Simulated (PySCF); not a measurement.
# C2H6N2: fields and orbitals, part 3 of 3

Aim: take C2H6N2 and measure its response to a uniform field, compute its lowest excited states and see where an electron leaves and enters.

PySCF 2.14.0; Gaussian basis, gas phase. The steps go on from the part before.

### Step 6. Removing and adding an electron (TPSS/6-31+g*)

The input, input.py:

```python
import numpy as np
from pyscf import gto, scf, dft
from pyscf.scf import atom_ks, atom_hf
from scipy.linalg import block_diag

def solve(mol, dm0=None, hcore=None):
    mf = (dft.UKS if mol.spin else dft.RKS)(mol, xc='tpss')
    mf.grids.level = 3
    mf = mf.density_fit(auxbasis='def2-universal-jkfit')
    mf.conv_tol, mf.max_cycle = 1e-8, 80
    if hcore is not None:
        mf.get_hcore = lambda *args: hcore
    mf.kernel(dm0)
    if not mf.converged:
        mf = mf.newton().run(mf.mo_coeff, mf.mo_occ, max_cycle=30)
    assert mf.converged, 'SCF not converged'
    return mf

mol = gto.M(atom='''
C      1.78300     0.06958    -0.00027
N      0.44367    -0.43663    -0.00051
N     -0.44367     0.43663    -0.00051
C     -1.78300    -0.06958    -0.00027
H      2.28788    -0.33059     0.87975
H      2.28788    -0.33059    -0.88058
H      1.82571     1.16355     0.00606
H     -2.28788     0.33059     0.87975
H     -2.28788     0.33059    -0.88058
H     -1.82571    -1.16355     0.00606
''', basis='6-31+g*', charge=0, spin=0, verbose=4)
mf = solve(mol)
out = dict(e0=mf.e_tot, dm0=mf.make_rdm1(), c=mf.mo_coeff, occ=mf.mo_occ, eps=mf.mo_energy)
for name, dq, spin in [('cation', 1, 1), ('anion', -1, 1)]:
    ion = mol.copy().set(charge=mol.charge + dq, spin=spin).build()
    mi = solve(ion)
    if spin and dq > 0 and mol.nao < 130:
        c, _, stable, _ = mi.stability(return_status=True)
        if not stable:
            mi = solve(ion, mi.make_rdm1(c, mi.mo_occ))
    print(name, 'vertical energy change / eV', (mi.e_tot - mf.e_tot) * 27.211386)
    out.update({'e_' + name: mi.e_tot, 'dm_' + name: mi.make_rdm1(), 's2_' + name: mi.spin_square()[0], 'eps_' + name: mi.mo_energy, 'occ_' + name: mi.mo_occ})
# spherically averaged free atoms, for the promolecule
atm = atom_ks.get_atm_nrks(mol, xc='tpss')
pro = block_diag(*[(atm[a[0]][2] * atm[a[0]][3]) @ atm[a[0]][2].T for a in mol._atom])
np.savez('result.npz', pro=pro, **out)
```

The run is started by

```sh
> OMP_NUM_THREADS=1 python input.py
```

The log of the run:

```text
[ENV] PYSCF_TMPDIR <dir>
[ENV] PYSCF_MAX_MEMORY 1375
[INPUT] verbose = 4
[INPUT] num. atoms = 10
[INPUT] num. electrons = 32
[INPUT] charge = 0
[INPUT] spin (= nelec alpha-beta = 2S) = 0
[INPUT] symmetry False subgroup None
[INPUT] Mole.unit = angstrom
[INPUT] Symbol           X                Y                Z      unit          X                Y                Z       unit  Magmom
[INPUT]  1 C      1.783000000000   0.069580000000  -0.000270000000 AA    3.369381680100   0.131487143747  -0.000510226054 Bohr   0.0
[INPUT]  2 N      0.443670000000  -0.436630000000  -0.000510000000 AA    0.838414789686  -0.825111117769  -0.000963760324 Bohr   0.0
[INPUT]  3 N     -0.443670000000   0.436630000000  -0.000510000000 AA   -0.838414789686   0.825111117769  -0.000963760324 Bohr   0.0
[INPUT]  4 C     -1.783000000000  -0.069580000000  -0.000270000000 AA   -3.369381680100  -0.131487143747  -0.000510226054 Bohr   0.0
[INPUT]  5 H      2.287880000000  -0.330590000000   0.879750000000 AA    4.323466605870  -0.624724559520   1.662486558086 Bohr   0.0
[INPUT]  6 H      2.287880000000  -0.330590000000  -0.880580000000 AA    4.323466605870  -0.624724559520  -1.664055030770 Bohr   0.0
[INPUT]  7 H      1.825710000000   1.163550000000   0.006060000000 AA    3.450091882880   2.198790832238   0.011451740315 Bohr   0.0
[INPUT]  8 H     -2.287880000000   0.330590000000   0.879750000000 AA   -4.323466605870   0.624724559520   1.662486558086 Bohr   0.0
[INPUT]  9 H     -2.287880000000   0.330590000000  -0.880580000000 AA   -4.323466605870   0.624724559520  -1.664055030770 Bohr   0.0
[INPUT] 10 H     -1.825710000000  -1.163550000000   0.006060000000 AA   -3.450091882880  -2.198790832238   0.011451740315 Bohr   0.0

nuclear repulsion = 120.741526823401
number of shells = 44
number of NR pGTOs = 148
number of NR cGTOs = 84
basis = 6-31+g*
ecp = {}

******** <class 'pyscf.df.df_jk.DFRKS'> ********
method = DFRKS
initial guess = minao
damping factor = 0
level_shift factor = 0
DIIS = <class 'pyscf.scf.diis.CDIIS'>
diis_start_cycle = 1
diis_space = 8
diis_damp = 0
SCF conv_tol = 1e-08
SCF conv_tol_grad = None
SCF max_cycles = 80
direct_scf = False
XC library pyscf.dft.libxc version 7.0.0
    S. Lehtola, C. Steigemann, M. J.T. Oliveira, and M. A.L. Marques.,  SoftwareX 7, 1–5 (2018)
XC functionals = tpss
    J. Tao, J. P. Perdew, V. N. Staroverov, and G. E. Scuseria.,  Phys. Rev. Lett. 91, 146401 (2003)
    J. P. Perdew, J. Tao, V. N. Staroverov, and G. E. Scuseria.,  J. Chem. Phys. 120, 6898 (2004)
    J. Tao, J. P. Perdew, V. N. Staroverov, and G. E. Scuseria.,  Phys. Rev. Lett. 91, 146401 (2003)
    J. P. Perdew, J. Tao, V. N. Staroverov, and G. E. Scuseria.,  J. Chem. Phys. 120, 6898 (2004)
radial grids:
    Treutler-Ahlrichs [JCP 102, 346 (1995); DOI:10.1063/1.469408] (M4) radial grids

becke partition: Becke, JCP 88, 2547 (1988); DOI:10.1063/1.454033
pruning grids: <function nwchem_prune at 0x779997063600>
grids dens level: 3
symmetrized grids: False
atomic radii adjust function: <function treutler_atomic_radii_adjust at 0x779997063ba0>
small_rho_cutoff = 0
Set gradient conv threshold to 0.0001
Initial guess from minao.
tot grids = 114888
init E= -189.535625422451
[... the frontier-level lines of each cycle are left out ...]
cycle= 1 E= -189.281330826123  delta_E= 0.254  |g|= 0.336  |ddm|= 2.88
cycle= 2 E= -189.271756460365  delta_E= 0.00957  |g|= 0.387  |ddm|= 0.874
cycle= 3 E= -189.312388046356  delta_E= -0.0406  |g|= 0.0331  |ddm|= 0.392
cycle= 4 E= -189.312591921953  delta_E= -0.000204  |g|= 0.0145  |ddm|= 0.0741
cycle= 5 E= -189.312640959731  delta_E= -4.9e-05  |g|= 0.00424  |ddm|= 0.025
cycle= 6 E= -189.312645629923  delta_E= -4.67e-06  |g|= 0.000259  |ddm|= 0.00625
cycle= 7 E= -189.312645649163  delta_E= -1.92e-08  |g|= 3.33e-05  |ddm|= 0.000737
cycle= 8 E= -189.312645649491  delta_E= -3.28e-10  |g|= 7.01e-06  |ddm|= 8.25e-05
Extra cycle  E= -189.312645649494  delta_E= -2.84e-12  |g|= 5.95e-06  |ddm|= 2.3e-05
converged SCF energy = -189.312645649494

******** <class 'pyscf.df.df_jk.DFUKS'> ********
method = DFUKS
initial guess = minao
damping factor = 0
level_shift factor = 0
DIIS = <class 'pyscf.scf.diis.CDIIS'>
diis_start_cycle = 1
diis_space = 8
diis_damp = 0
SCF conv_tol = 1e-08
SCF conv_tol_grad = None
SCF max_cycles = 80
direct_scf = False
number electrons alpha = 16  beta = 15
XC library pyscf.dft.libxc version 7.0.0
    S. Lehtola, C. Steigemann, M. J.T. Oliveira, and M. A.L. Marques.,  SoftwareX 7, 1–5 (2018)
XC functionals = tpss
    J. Tao, J. P. Perdew, V. N. Staroverov, and G. E. Scuseria.,  Phys. Rev. Lett. 91, 146401 (2003)
    J. P. Perdew, J. Tao, V. N. Staroverov, and G. E. Scuseria.,  J. Chem. Phys. 120, 6898 (2004)
    J. Tao, J. P. Perdew, V. N. Staroverov, and G. E. Scuseria.,  Phys. Rev. Lett. 91, 146401 (2003)
    J. P. Perdew, J. Tao, V. N. Staroverov, and G. E. Scuseria.,  J. Chem. Phys. 120, 6898 (2004)
radial grids:
    Treutler-Ahlrichs [JCP 102, 346 (1995); DOI:10.1063/1.469408] (M4) radial grids

becke partition: Becke, JCP 88, 2547 (1988); DOI:10.1063/1.454033
pruning grids: <function nwchem_prune at 0x779997063600>
grids dens level: 3
symmetrized grids: False
atomic radii adjust function: <function treutler_atomic_radii_adjust at 0x779997063ba0>
small_rho_cutoff = 0
Set gradient conv threshold to 0.0001
tot grids = 114888
init E= -189.535625422451


cycle= 1 E= -188.93085549495  delta_E= 0.605  |g|= 0.344  |ddm|= 2.01
cycle= 2 E= -188.693791018858  delta_E= 0.237  |g|= 0.748  |ddm|= 1.24
cycle= 3 E= -188.994148364579  delta_E= -0.3  |g|= 0.027  |ddm|= 0.789
cycle= 4 E= -188.994518552165  delta_E= -0.00037  |g|= 0.0126  |ddm|= 0.0638
cycle= 5 E= -188.994600775095  delta_E= -8.22e-05  |g|= 0.00451  |ddm|= 0.0203
cycle= 6 E= -188.994611487345  delta_E= -1.07e-05  |g|= 0.000634  |ddm|= 0.00522
cycle= 7 E= -188.994611691816  delta_E= -2.04e-07  |g|= 0.000153  |ddm|= 0.00113
cycle= 8 E= -188.99461170658  delta_E= -1.48e-08  |g|= 4.45e-05  |ddm|= 0.00035
...
cycle= 8 E= -189.270776207497  delta_E= -7.78e-05  |g|= 0.00225  |ddm|= 0.0445
cycle= 9 E= -189.270779932083  delta_E= -3.72e-06  |g|= 0.000387  |ddm|= 0.0296
cycle= 10 E= -189.270780505842  delta_E= -5.74e-07  |g|= 0.000384  |ddm|= 0.0311
cycle= 11 E= -189.270780646976  delta_E= -1.41e-07  |g|= 0.000396  |ddm|= 0.00755
cycle= 12 E= -189.270778363878  delta_E= 2.28e-06  |g|= 0.000828  |ddm|= 0.135
cycle= 13 E= -189.270778355875  delta_E= 8e-09  |g|= 0.000541  |ddm|= 0.0431
cycle= 14 E= -189.270778438763  delta_E= -8.29e-08  |g|= 0.000232  |ddm|= 0.0259
cycle= 15 E= -189.270778452093  delta_E= -1.33e-08  |g|= 0.000101  |ddm|= 0.0178
cycle= 16 E= -189.270778455409  delta_E= -3.32e-09  |g|= 7.16e-05  |ddm|= 0.00338
Extra cycle  E= -189.270778428007  delta_E= 2.74e-08  |g|= 0.000226  |ddm|= 0.00188
converged SCF energy = -189.270778428007  <S^2> = 0.7533258  2S+1 = 2.003323
anion vertical energy change / eV 1.139265124614667
Spherically averaged atomic KS for {'C', 'H', 'N'}

******** <class 'pyscf.scf.atom_ks.AtomSphAverageRKS'> ********
method = AtomSphAverageRKS
initial guess = vsap
damping factor = 0
level_shift factor = 0
diis_start_cycle = 1
diis_space = 12
SCF conv_tol = 1e-09
SCF conv_tol_grad = None
SCF max_cycles = 50
direct_scf = True
direct_scf_tol = 1e-13
XC library pyscf.dft.libxc version 7.0.0
    S. Lehtola, C. Steigemann, M. J.T. Oliveira, and M. A.L. Marques.,  SoftwareX 7, 1–5 (2018)
XC functionals = tpss
    J. Tao, J. P. Perdew, V. N. Staroverov, and G. E. Scuseria.,  Phys. Rev. Lett. 91, 146401 (2003)
    J. P. Perdew, J. Tao, V. N. Staroverov, and G. E. Scuseria.,  J. Chem. Phys. 120, 6898 (2004)
    J. Tao, J. P. Perdew, V. N. Staroverov, and G. E. Scuseria.,  Phys. Rev. Lett. 91, 146401 (2003)
    J. P. Perdew, J. Tao, V. N. Staroverov, and G. E. Scuseria.,  J. Chem. Phys. 120, 6898 (2004)
radial grids:
    Treutler-Ahlrichs [JCP 102, 346 (1995); DOI:10.1063/1.469408] (M4) radial grids

becke partition: Becke, JCP 88, 2547 (1988); DOI:10.1063/1.454033
pruning grids: <function nwchem_prune at 0x779997063600>
grids dens level: 3
symmetrized grids: False
atomic radii adjust function: <function treutler_atomic_radii_adjust at 0x779997063ba0>
User specified grid scheme (100, 434)
small_rho_cutoff = 0
Set gradient conv threshold to 3.16228e-05
tot grids = 24752
init E= 83.0459134617797
cycle= 1 E= 82.987853394842  delta_E= -0.0581  |g|=    0  |ddm|= 0.725
cycle= 2 E= 82.9742313522157  delta_E= -0.0136  |g|=    0  |ddm|= 0.536
cycle= 3 E= 82.9501500763691  delta_E= -0.0241  |g|=    0  |ddm|= 0.263
cycle= 4 E= 82.9498914061958  delta_E= -0.000259  |g|=    0  |ddm|= 0.0627
cycle= 5 E= 82.949598589037  delta_E= -0.000293  |g|=    0  |ddm|= 0.031
cycle= 6 E= 82.9495937056942  delta_E= -4.88e-06  |g|=    0  |ddm|= 0.00844
cycle= 7 E= 82.9495883592696  delta_E= -5.35e-06  |g|=    0  |ddm|= 0.00421
cycle= 8 E= 82.9495882688407  delta_E= -9.04e-08  |g|=    0  |ddm|= 0.00114
cycle= 9 E= 82.9495881703903  delta_E= -9.85e-08  |g|=    0  |ddm|= 0.000572
cycle= 10 E= 82.9495881687168  delta_E= -1.67e-09  |g|=    0  |ddm|= 0.000156
cycle= 11 E= 82.9495881668592  delta_E= -1.86e-09  |g|=    0  |ddm|= 5.75e-05
cycle= 12 E= 82.9495881668341  delta_E= -2.51e-11  |g|=    0  |ddm|= 5.16e-06
Extra cycle  E= 82.9495881668323  delta_E= -1.85e-12  |g|=    0  |ddm|= 5.14e-06
Atomic HF for atom  C  converged. SCF energy = 82.9495881668323

******** <class 'pyscf.scf.atom_ks.AtomSphAverageRKS'> ********
method = AtomSphAverageRKS
initial guess = vsap
damping factor = 0
level_shift factor = 0
diis_start_cycle = 1
diis_space = 12
SCF conv_tol = 1e-09
SCF conv_tol_grad = None
SCF max_cycles = 50
direct_scf = True
direct_scf_tol = 1e-13
XC library pyscf.dft.libxc version 7.0.0
    S. Lehtola, C. Steigemann, M. J.T. Oliveira, and M. A.L. Marques.,  SoftwareX 7, 1–5 (2018)
XC functionals = tpss
    J. Tao, J. P. Perdew, V. N. Staroverov, and G. E. Scuseria.,  Phys. Rev. Lett. 91, 146401 (2003)
    J. P. Perdew, J. Tao, V. N. Staroverov, and G. E. Scuseria.,  J. Chem. Phys. 120, 6898 (2004)
    J. Tao, J. P. Perdew, V. N. Staroverov, and G. E. Scuseria.,  Phys. Rev. Lett. 91, 146401 (2003)
    J. P. Perdew, J. Tao, V. N. Staroverov, and G. E. Scuseria.,  J. Chem. Phys. 120, 6898 (2004)
radial grids:
    Treutler-Ahlrichs [JCP 102, 346 (1995); DOI:10.1063/1.469408] (M4) radial grids

becke partition: Becke, JCP 88, 2547 (1988); DOI:10.1063/1.454033
pruning grids: <function nwchem_prune at 0x779997063600>
grids dens level: 3
symmetrized grids: False
atomic radii adjust function: <function treutler_atomic_radii_adjust at 0x779997063ba0>
User specified grid scheme (100, 434)
small_rho_cutoff = 0
Set gradient conv threshold to 3.16228e-05
tot grids = 24536
init E= 66.3045671099879
cycle= 1 E= 66.2963399083466  delta_E= -0.00823  |g|=    0  |ddm|= 0.413
cycle= 2 E= 66.2951482581515  delta_E= -0.00119  |g|=    0  |ddm|= 0.359
cycle= 3 E= 66.2776529195148  delta_E= -0.0175  |g|=    0  |ddm|= 0.181
cycle= 4 E= 66.2776495004531  delta_E= -3.42e-06  |g|=    0  |ddm|= 0.0112
cycle= 5 E= 66.2776346005807  delta_E= -1.49e-05  |g|=    0  |ddm|= 0.00548
cycle= 6 E= 66.2776345914494  delta_E= -9.13e-09  |g|=    0  |ddm|= 0.000581
cycle= 7 E= 66.2776345491807  delta_E= -4.23e-08  |g|=    0  |ddm|= 0.000264
cycle= 8 E= 66.2776345491858  delta_E= 5.14e-12  |g|=    0  |ddm|= 2.38e-05
Extra cycle  E= 66.2776345491714  delta_E= -1.44e-11  |g|=    0  |ddm|= 2.31e-05
Atomic HF for atom  N  converged. SCF energy = 66.2776345491714

******** <class 'pyscf.scf.atom_ks.AtomSphAverageRKS'> ********
method = AtomSphAverageRKS
initial guess = vsap
damping factor = 0
level_shift factor = 0
diis_start_cycle = 1
diis_space = 12
SCF conv_tol = 1e-09
SCF conv_tol_grad = None
SCF max_cycles = 50
direct_scf = True
direct_scf_tol = 1e-13
XC library pyscf.dft.libxc version 7.0.0
    S. Lehtola, C. Steigemann, M. J.T. Oliveira, and M. A.L. Marques.,  SoftwareX 7, 1–5 (2018)
XC functionals = tpss
    J. Tao, J. P. Perdew, V. N. Staroverov, and G. E. Scuseria.,  Phys. Rev. Lett. 91, 146401 (2003)
    J. P. Perdew, J. Tao, V. N. Staroverov, and G. E. Scuseria.,  J. Chem. Phys. 120, 6898 (2004)
    J. Tao, J. P. Perdew, V. N. Staroverov, and G. E. Scuseria.,  Phys. Rev. Lett. 91, 146401 (2003)
    J. P. Perdew, J. Tao, V. N. Staroverov, and G. E. Scuseria.,  J. Chem. Phys. 120, 6898 (2004)
radial grids:
    Treutler-Ahlrichs [JCP 102, 346 (1995); DOI:10.1063/1.469408] (M4) radial grids

becke partition: Becke, JCP 88, 2547 (1988); DOI:10.1063/1.454033
pruning grids: <function nwchem_prune at 0x779997063600>
grids dens level: 3
symmetrized grids: False
atomic radii adjust function: <function treutler_atomic_radii_adjust at 0x779997063ba0>
User specified grid scheme (100, 434)
small_rho_cutoff = 0
Set gradient conv threshold to 3.16228e-05
tot grids = 26240
init E= 120.292119370657
cycle= 1 E= 120.286275974462  delta_E= -0.00584  |g|=    0  |ddm|= 0.154
cycle= 2 E= 120.286273099396  delta_E= -2.88e-06  |g|=    0  |ddm|= 0.00338
cycle= 3 E= 120.286273099304  delta_E= -9.2e-11  |g|=    0  |ddm|= 1.91e-05
Extra cycle  E= 120.286273099304  delta_E=    0  |g|=    0  |ddm|= 1.18e-07
Atomic HF for atom  H  converged. SCF energy = 120.286273099304
```

Run time: 2.7 min. Hardware: 1 thread of AMD EPYC 9R45 (Zen 5), shared host; peak memory 0.58 GiB.

### Step 7. What the saved matrices give

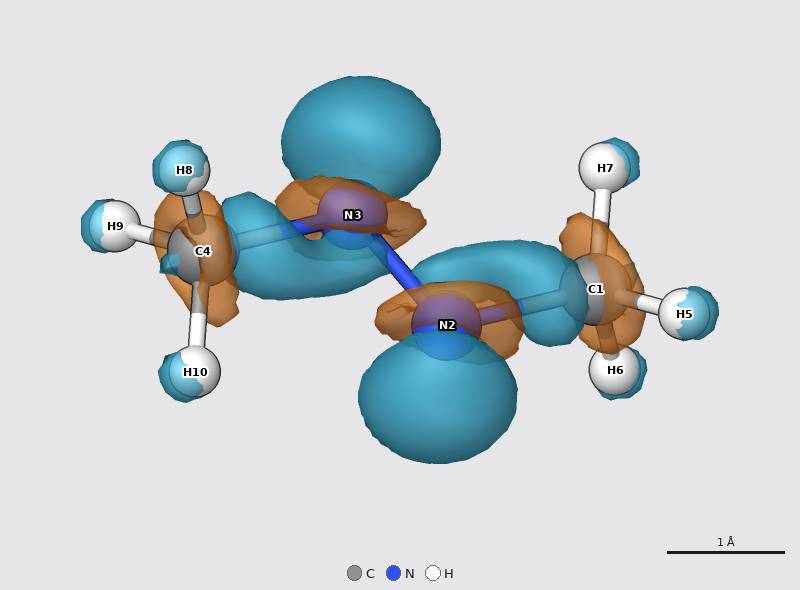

Fukui function f⁻ = ρ(N) − ρ(N−1) at fixed geometry, surfaces at ±0.05 e/Å³ (light blue positive, orange negative).

**Which sites does the map favour for electrophilic attack?**

f⁻ (Hirshfeld-condensed), largest first: N2 and N3 (0.25 each), C1 and C4 (0.08 each) and H7 and H10 (0.07 each); the vertical ionisation energy is 8.65 eV. Orbital relaxation makes it negative in places (0.21 e in all).

| atom | f⁻ | charge |
| --- | --- | --- |
| C1 | +0.08 | −0.04 |
| N2 | +0.25 | −0.09 |
| N3 | +0.25 | −0.09 |
| C4 | +0.08 | −0.04 |
| H5 | +0.05 | +0.05 |
| H6 | +0.05 | +0.05 |
| H7 | +0.07 | +0.03 |
| H8 | +0.05 | +0.05 |
| H9 | +0.05 | +0.05 |
| H10 | +0.07 | +0.03 |

### Step 8. Outcome

The summary covers parts 1 to 3.

```
                                        quantity       value
polarisability along the field (B3LYP/def2-svpd)  62.8 bohr³
      lowest singlet excitation (PBE0/def2-svpd)     3.47 eV
       vertical ionisation energy (TPSS/6-31+g*)     8.65 eV
```

In words: The ionisation energy from two SCF runs, 8.65 eV, lies 3.5 eV above −ε(HOMO) = 5.15 eV of the same level, TPSS/6-31+g*, since self-interaction lifts this functional's HOMO. All values hold at the given geometry, in the gas phase.
